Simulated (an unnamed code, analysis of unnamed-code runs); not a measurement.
## Does Cl_Te go to the (111) surface of K2Te?

Question: does neutral Cl_Te prefer the (111) surface of K2Te or the inside, and by how much? The same defect is put at one site in each of several layers from the top towards the middle of one slab. Model: a cell of 36 host atoms with 1 Te taken out and 1 Cl put in.

Method: plane-wave PAW DFT, PBE and LDA; a slab with vacuum, neutral defects, in the unnamed code.

## (1) Starting point

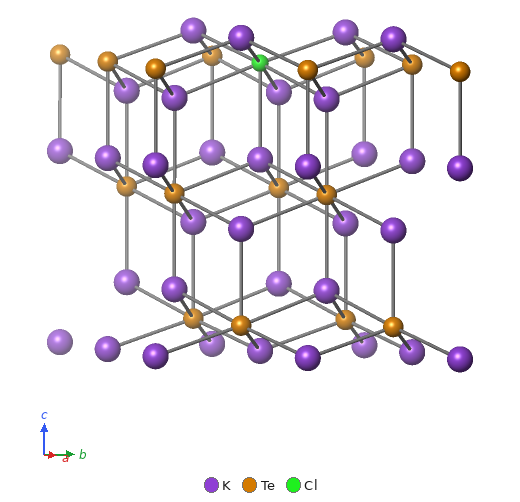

Start, viewed from the side, with the c axis up; potassium purple, tellurium orange, chlorine green. Bonds to atoms that aren't drawn are left out. Some periodic images of atoms are drawn too.

The cell holds 36 atoms: 24 K, 11 Te and 1 Cl. Cell: a = 11.572 Å, b = 11.572 Å, c = 25.000 Å, α = 90.0°, β = 90.0°, γ = 60.0°. It derives from K2Te (space group Fm-3m), repeated 2×2×1. Vacuum lies along c. Nearest the centre at fractional (0.499, 0.501, 0.692): Cl34 at 0.00 Å, K3 at 3.51 Å, K12 at 3.52 Å, K21 at 3.52 Å, K32 at 3.56 Å, K23 at 3.56 Å, K14 at 3.57 Å, K29 at 3.59 Å.

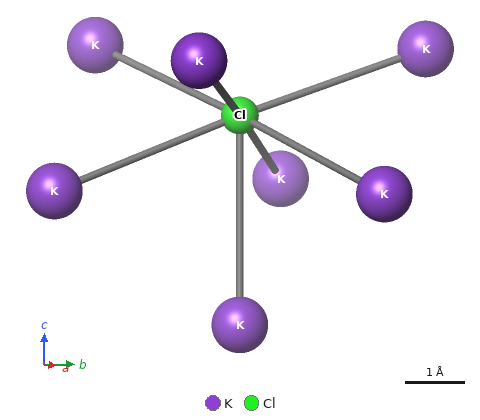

The atoms within 5 Å of the centre.

Coordinates:

```xyz
36
Lattice="11.5716 0.0000 0.0000 5.7858 10.0213 0.0000 0.0000 0.0000 25.0000" Properties=species:S:1:pos:R:3
K     2.8936    1.6844    8.9403
K     0.0016    0.0088   13.7120
K     5.7917    3.3497   18.4059
K     5.7849    3.3489   11.2876
K     2.8968    1.6813   16.0628
K     0.0026    0.0083    6.6042
Te   -0.0003    0.0124   17.3016
Te    5.7874    3.3503    7.6943
Te    2.8930    1.6818   12.5012
K     5.7844    6.6868    8.9432
K     2.8910    5.0221   13.7148
K     8.6769    8.3648   18.3967
K     8.6772    8.3610   11.2906
K     5.7826    6.6896   16.0628
K     2.8923    5.0193    6.5947
Te    2.8960    5.0205   17.3099
Te    8.6790    8.3612    7.7017
Te    5.7843    6.6890   12.5029
K     8.6814    1.6794    8.9397
K     5.7849    0.0101   13.7136
K    11.5740    3.3526   18.4010
K    11.5698    3.3514   11.2910
K     8.6796    1.6832   16.0585
K     5.7879    0.0067    6.6071
Te    5.7884    0.0095   17.3048
Te   11.5716    3.3505    7.6950
Te    8.6780    1.6814   12.4999
K    11.5719    6.6876    8.9416
K     8.6758    5.0220   13.7142
K    14.4663    8.3657   18.4048
K    14.4647    8.3624   11.2904
K    11.5741    6.6882   16.0640
K     8.6780    5.0239    6.5978
Cl    8.6784    5.0222   17.3059
Te   14.4658    8.3579    7.7003
Te   11.5699    6.6915   12.5035
```

The cell's shortest repeat is 11.6 Å.

## (2) The clean slab

The slab is cut stoichiometric, symmetric and without a dipole, at the in-plane lattice of the database's bulk structure, and all its atoms relax. Miller indices refer to pymatgen's conventional standard cell, whose axes can be ordered otherwise than in the space-group symbol.

Input file slab/input.yaml:

```yaml
crystal:
  lattice:
    - [5.785814, 0.0, 0.0]
    - [2.892907, 5.010662, 0.0]
    - [0.0, 0.0, 25.0]
  atoms:
    - { symbol: K, position: [0.3333333, 0.3333333, 0.3582771] }
    - { symbol: K, position: [0.0, 0.0, 0.547241] }
    - { symbol: K, position: [0.6666667, 0.6666667, 0.7362048] }
    - { symbol: K, position: [0.6666667, 0.6666667, 0.452759] }
    - { symbol: K, position: [0.3333333, 0.3333333, 0.6417229] }
    - { symbol: K, position: [0.0, 0.0, 0.2637952] }
    - { symbol: Te, position: [0.0, 0.0, 0.6889639] }
    - { symbol: Te, position: [0.6666667, 0.6666667, 0.3110361] }
    - { symbol: Te, position: [0.3333333, 0.3333333, 0.5] }
basis:
  ecutwfc: 420
  xc_grid: 2
hamiltonian:
  xc: pbe
kpoints:
  mp_grid: { grid: [4, 4, 1] }
scf:
  occupations: { method: fermi_dirac, width: 0.01 }
  max_iter: 80
relax:
  f_tol: 0.01
  max_steps: 100
  random_displacement: { amplitude: 0.03, seed: 4524 }
output:
  forces: true
  eigenvalues: true
```

Launch:

```console
$ dft run input.yaml --threads 4 --pin off --max-ram 18841MiB --backend cpu --events-out ev --progress --plain --runs-dir out
```

Numbers of over 12 decimals in the logs are rounded to 6 here.

Log:

```text
[... repeated set-up lines and file paths are left out, and long positions are rounded to six places ...]
The last accepted step is kept in <dir> (removed where the run ends without a failure and the disk answers)
Engine: dft, aarch64-unknown-linux-gnu
Pseudopotentials: kind: paw
Pseudopotential: K, paw, valence charge 9, recommended cutoff 420 eV (normal), K.paw
Pseudopotential: Te, paw, valence charge 16, recommended cutoff 420 eV (normal), Te.paw
Functional definition: PBE
  parameter kappa = 0.804
  parameter beta = 0.066725
  exchange = pbe_x(kappa = kappa, mu = beta*pi^2/3)
  correlation = pbe_c(beta = beta)
Crystal: 9 atoms, lattice volume = 724.769 Å³
Basis set: ecut = 420 eV, 14195 PW (Γ), exchange–correlation on 80×80×360 points (8 copies of the dense FFT grid, shifted against one another)
Bands: 62, of which v1, the nominal top of the filled ones, is band 51 counted from 1 (50 counted from 0)
Symmetry: 1 space group operations
k-points: 10 of 16 (time reversal used)
Non-local potential: K, projectors of the file, l = 0: 3, l = 1: 2, l = 2: 2
Non-local potential: Te, projectors of the file, l = 0: 2, l = 1: 2, l = 2: 2, l = 3: 2
PAW form: soft (Blöchl's): semilocal exchange-correlation on the pseudo side does not see the compensation charge
PAW one-centre angular grid: K, 110 points (default); XC on 64 Gauss nodes
PAW one-centre angular grid: Te, 590 points (default); XC on 64 Gauss nodes
Initial density: superposition of atomic densities (neutral atoms: chi_scale 0, normalization atom), corrected by the library's trained network
Initial wavefunctions: pseudopotential atomic-orbital guess
Functional: x = pbe(κ = 0.804, μ = 0.219515), c = pbe(β = 0.066725)
SCF iter   1: F=—  HF=-30175.372394 eV  |F-HF|=—  |Δ(HF+E_count)|=         —  Δρ=5.78e-4  dr2=2.32e-2  ethr=1.77e-3  ⟨swp⟩=12.4  Hψ=3352  notcnv=0  defer=3
preconditioner: auto → Resta (q_TF=auto, 1.968 Å⁻¹)  ε∞=1.7  [insulator: Δε(μ)=2.042 eV  Ē_g=12.996 eV  σ=0.010 eV  W_gap=1.00  n_scr=92 (ndim 8)  ℏωp=10.7 eV  f_vac=0.485  D(μ)=0.00/eV (n_scr^D=0)  ε∞_Penn≈1.7  vacuum switching on, ρ_ref=1.2e-2 e/Å³]
SCF iter   2: F=—  HF=-30175.371930 eV  |F-HF|=—  |Δ(HF+E_count)|=   4.64e-4  Δρ=3.55e-4  dr2=4.07e-3  ethr=2.27e-5  ⟨swp⟩=4.0  Hψ=1346  notcnv=0  defer=63
SCF iter   3: F=—  HF=-30175.372819 eV  |F-HF|=—  |Δ(HF+E_count)|=   8.90e-4  Δρ=1.39e-4  dr2=4.80e-4  ethr=3.99e-6  ⟨swp⟩=3.8  Hψ=1101  notcnv=0  defer=63
SCF iter   4: F=—  HF=-30175.374136 eV  |F-HF|=—  |Δ(HF+E_count)|=   1.32e-3  Δρ=4.97e-5  dr2=3.93e-5  ethr=4.71e-7  ⟨swp⟩=3.8  Hψ=833  notcnv=0  defer=63
SCF iter   5: F=—  HF=-30175.374161 eV  |F-HF|=—  |Δ(HF+E_count)|=   2.44e-5  Δρ=1.57e-5  dr2=3.45e-6  ethr=3.86e-8  ⟨swp⟩=2.4  Hψ=1114  notcnv=0  defer=63
SCF iter   6: F=-30175.374164 eV  HF=-30175.374164 eV  |F-HF|=1.22e-7  |Δ(HF+E_count)|=   2.96e-6  Δρ=4.82e-6  dr2=4.23e-7  ethr=2.45e-9  ⟨swp⟩=15.2  Hψ=3395  notcnv=0
SCF 1 converged in 6 iterations: F = -30175.374164 eV  dr2 = 4.23e-7
[...]
relax step   1: F+E_penalty+E_count = -30175.37416376 eV  Δ(F+E_penalty+E_count) = +0.000e0 eV  max|allowed force component| = 2.289e-1 eV/Å  Δτ_max = 0.0000 Å  (6 SCF iters, dr2 threshold 2.50e-6 eV, accepted)
[...]
relax step   2: F+E_penalty+E_count = -30175.39946753 eV  Δ(F+E_penalty+E_count) = -2.530e-2 eV  max|allowed force component| = 4.192e-2 eV/Å  Δτ_max = 0.0833 Å  (7 SCF iters, dr2 threshold 3.28e-6 eV, accepted)
[...]
relax step   4: F+E_penalty+E_count = -30175.40240972 eV  Δ(F+E_penalty+E_count) = -1.223e-4 eV  max|allowed force component| = 7.660e-4 eV/Å  Δτ_max = 0.0068 Å  (5 SCF iters, accepted)
SCF converged after 5 iterations
Free energy (F): -30175.402410 eV
Harris-Foulkes:  -30175.402410 eV  (|F-HF|=1.30e-8)
Internal energy: -30175.402410 eV  (E = F + TS)
E sigma→0 (E₀):  -30175.402410 eV
Fermi energy:    0.995729 eV
--- Per-component energies (eV) ---
  E_band       = -1923.369358
  E_kinetic    = 2064.920923
  E_local      = -36114.158848  (includes V_loc(G=0)·N_el)
  E_nonlocal   = -853.113464
  E_hartree    = 17799.010511
  E_xc         = -1183.992558
  E_vxc        = -1301.918296  (∫ρ·V_xc dr)
  E_paw        = -18680.248685  (= ΣΔE_a)
  E_vpaw       = -1317.119702  (= ΣTr[D̂ρ^β])
  E_aug_tail   = -0.000556  (compensation charges beyond the density's cutoff)
  E_ewald      = 6792.180269
  E_smearing   = -0.000000  (= −TS)
  E_closure    = 0.000000  (closes the sum)
  Σ components = -30175.402410   (vs F -30175.402410, Δ=0.00e0)
--- Forces (eV/Å), atoms counted from 1 ---
  atom   1  K      0.00008612     0.00005361    -0.00008483
  atom   2  K      0.00011374    -0.00020003    -0.00007502
  atom   3  K     -0.00029789    -0.00038248     0.00044880
  atom   4  K      0.00028994     0.00015938     0.00065245
  atom   5  K     -0.00016924    -0.00020942    -0.00022525
  atom   6  K     -0.00001228     0.00051180    -0.00057371
  atom   7  Te     0.00011976    -0.00002991     0.00076763
  atom   8  Te     0.00017589     0.00009818    -0.00065037
  atom   9  Te    -0.00030794     0.00000038    -0.00024536
  max |Σ_I F_I| component: 1.43e-5 eV/Å
--- Band table (eV; the first three rows and the last of 10) ---
  k-point 0: bands = ["-34.3065", "-34.3053", "-34.3053", "-34.3015", [... 54 left out ...] "4.8622", "4.8628", "4.8790", "4.8794"]
  k-point 1: bands = ["-34.3065", "-34.3054", "-34.3053", "-34.3015", [... 54 left out ...] "4.6032", "4.6531", "4.9104", "5.1264"]
  [... further k-points left out ...]
--- Relaxed structure (4 steps of the walk, 4 accepted, 0 SCFs on fresh bases) ---
  F+E_penalty+E_count = -30175.40240972 eV   max|allowed force component| = 7.660e-4 eV/Å
  atoms:
    - { symbol: K, position: [0.332425, 0.334943, 0.357703] }
    - { symbol: K, position: [-0.000995, 0.002149, 0.548506] }
    - { symbol: K, position: [0.665681, 0.669226, 0.736007] }
    - { symbol: K, position: [0.665691, 0.668608, 0.451612] }
    - { symbol: K, position: [0.332348, 0.335799, 0.642441] }
    - { symbol: K, position: [-0.000850, 0.001468, 0.264133] }
    - { symbol: Te, position: [-0.000999, 0.002502, 0.692134] }
    - { symbol: Te, position: [0.665774, 0.668209, 0.307998] }
    - { symbol: Te, position: [0.332381, 0.335378, 0.500069] }
```

Run time: 37 s. Hardware: 4 threads of Arm Neoverse V2, shared host; peak memory 1.4 GiB; 2.4 min of CPU time.

Relaxation path:

| step | energy less that of the first step (eV) | largest force component (eV/Å) |
| --- | --- | --- |
| 1 | 0.0000 | 0.2289 |
| 2 | -0.0253 | 0.0419 |
| 3 | -0.0281 | 0.0120 |
| 4 | -0.0282 | 0.0008 |

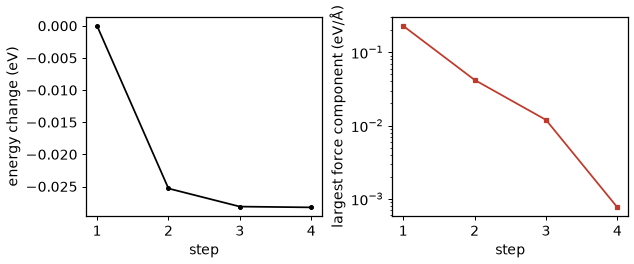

Energy and largest force along the relaxation.

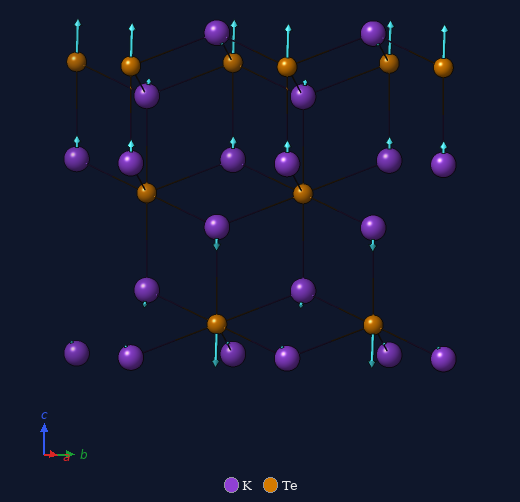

Displacements in the relaxation from the typed sites, exaggerated, the mean shift taken out; the longest in the cell stands for 0.08 Å. Bonds to atoms that aren't drawn are left out. 1×2×1 cells are drawn. Some periodic images of atoms are drawn too.

The atoms that moved most (Å, from the sites as typed, ahead of the random displacement, the mean shift of all atoms taken out):

| atom | dx | dy | dz | length |
| --- | --- | --- | --- | --- |
| Te8 | -0.001 | -0.002 | -0.078 | 0.078 |
| Te7 | 0.001 | 0.002 | 0.078 | 0.078 |
| K4 | 0.000 | 0.000 | -0.030 | 0.030 |
| K2 | 0.000 | 0.001 | 0.030 | 0.030 |
| K5 | 0.001 | 0.002 | 0.016 | 0.016 |
| K1 | -0.001 | -0.002 | -0.016 | 0.016 |
| K6 | -0.001 | -0.003 | 0.007 | 0.007 |
| K3 | 0.001 | 0.003 | -0.007 | 0.007 |

With the common shift taken out, atoms move by up to 0.08 Å from the bulk-cut sites, and by up to 0.08 Å along the normal.

On a dense mesh the slab's energy differs by under 1 meV an atom, so the sampling is kept; the layers are compared at one sampling, where most of this error should cancel, which was not tested.

## (3) Does the supercell reconstruct?

The clean supercell is relaxed from displaced atoms, since a reconstruction that only the larger cell allows would otherwise be counted to the defect.

Input file pristine.relax/input.yaml:

```yaml
crystal:
  lattice:
    - [11.571628, 0.0, 0.0]
    - [5.785814, 10.021324, 0.0]
    - [0.0, 0.0, 25.0]
  atoms:
    - { symbol: K, position: [0.16621248, 0.16747151, 0.35770282] }
    - { symbol: K, position: [-0.0004976, 0.00107466, 0.54850602] }
    - { symbol: K, position: [0.33284073, 0.33461319, 0.7360069] }
    - { symbol: K, position: [0.33284541, 0.33430397, 0.45161232] }
[... 26 atom lines left out ...]
    - { symbol: K, position: [0.83284541, 0.83430397, 0.45161232] }
    - { symbol: K, position: [0.66617384, 0.66789956, 0.64244069] }
    - { symbol: K, position: [0.49957477, 0.50073399, 0.26413344] }
    - { symbol: Te, position: [0.49950052, 0.50125092, 0.69213435] }
    - { symbol: Te, position: [0.83288699, 0.83410432, 0.30799787] }
    - { symbol: Te, position: [0.66619042, 0.66768904, 0.50006853] }
basis:
  ecutwfc: 420
  xc_grid: 2
hamiltonian:
  xc: pbe
kpoints:
  mp_grid: { grid: [2, 2, 1] }
scf:
  occupations: { method: fermi_dirac, width: 0.01 }
  max_iter: 100
output:
  forces: true
relax:
  f_tol: 0.015
  max_steps: 80
  random_displacement: { amplitude: 0.05, seed: 4533 }
```

Log:

```text
[...]
Crystal: 36 atoms, lattice volume = 2899.076 Å³
Basis set: ecut = 420 eV, 56585 PW (Γ), exchange–correlation on 160×160×360 points (8 copies of the dense FFT grid, shifted against one another)
Bands: 245, of which v1, the nominal top of the filled ones, is band 204 counted from 1 (203 counted from 0)
Symmetry: 1 space group operations
k-points: 4
[...]
SCF iter   1: F=—  HF=-120701.544272 eV  |F-HF|=—  |Δ(HF+E_count)|=         —  Δρ=5.96e-4  dr2=8.17e-2  ethr=1.77e-3  ⟨swp⟩=7.8  Hψ=4452  notcnv=0  defer=59
[...]
SCF iter   6: F=-120701.552535 eV  HF=-120701.552534 eV  |F-HF|=1.30e-6  |Δ(HF+E_count)|=   1.14e-5  Δρ=3.60e-6  dr2=6.98e-7  ethr=1.38e-9  ⟨swp⟩=5.0  Hψ=2847  notcnv=0
SCF 1 converged in 6 iterations: F = -120701.552535 eV  dr2 = 6.98e-7
[...]
- { symbol: Te, position: [-0.001082, 0.001337, 0.692352] }
    - { symbol: Te, position: [0.332545, 0.334417, 0.308060] }
    - { symbol: Te, position: [0.165659, 0.167923, 0.500335] }
    - { symbol: K, position: [0.165809, 0.667361, 0.358014] }
    - { symbol: K, position: [-0.001174, 0.501242, 0.548880] }
[...]
- { symbol: Te, position: [-0.000663, 0.501079, 0.692685] }
    - { symbol: Te, position: [0.332414, 0.834441, 0.308354] }
    - { symbol: Te, position: [0.165696, 0.667582, 0.500405] }
[...]
- { symbol: Te, position: [0.499307, 0.001052, 0.692479] }
    - { symbol: Te, position: [0.832389, 0.334440, 0.308088] }
    - { symbol: Te, position: [0.665610, 0.167883, 0.500284] }
[...]
- { symbol: K, position: [0.832321, 0.834893, 0.736480] }
    - { symbol: K, position: [0.832347, 0.834561, 0.451902] }
    - { symbol: K, position: [0.666076, 0.667498, 0.642848] }
    - { symbol: K, position: [0.498843, 0.501420, 0.264201] }
    - { symbol: Te, position: [0.498957, 0.501253, 0.692522] }
    - { symbol: Te, position: [0.832670, 0.834108, 0.308301] }
    - { symbol: Te, position: [0.665548, 0.667827, 0.500429] }
[key lines of the parts left out:]
SCF converged after 7 iterations
Free energy (F): -120701.609499 eV
Fermi energy:    0.995451 eV
```

It took 2 min on 4 threads; peak memory 11 GiB; 7.6 min of CPU time.

Atoms end at most 0.01 Å from the small cell's positions, so the small cell's structure is at least a local minimum.

[end of part 1 of 3]

[Logs are printed without paths, hosts, clocks, repeated set-up lines and the standing remarks that a program may print on its own settings, such as how far it seeks lower states.]

[Hosts, paths, dates, database ids (printed as entryN), source tags and the programs' standing remarks are cut or masked in the printed files.]

[Maps of the electrostatic potential energy from the unnamed code leave out the sawtooth potential of an applied field or a dipole correction, so their vacuum need not be flat.]
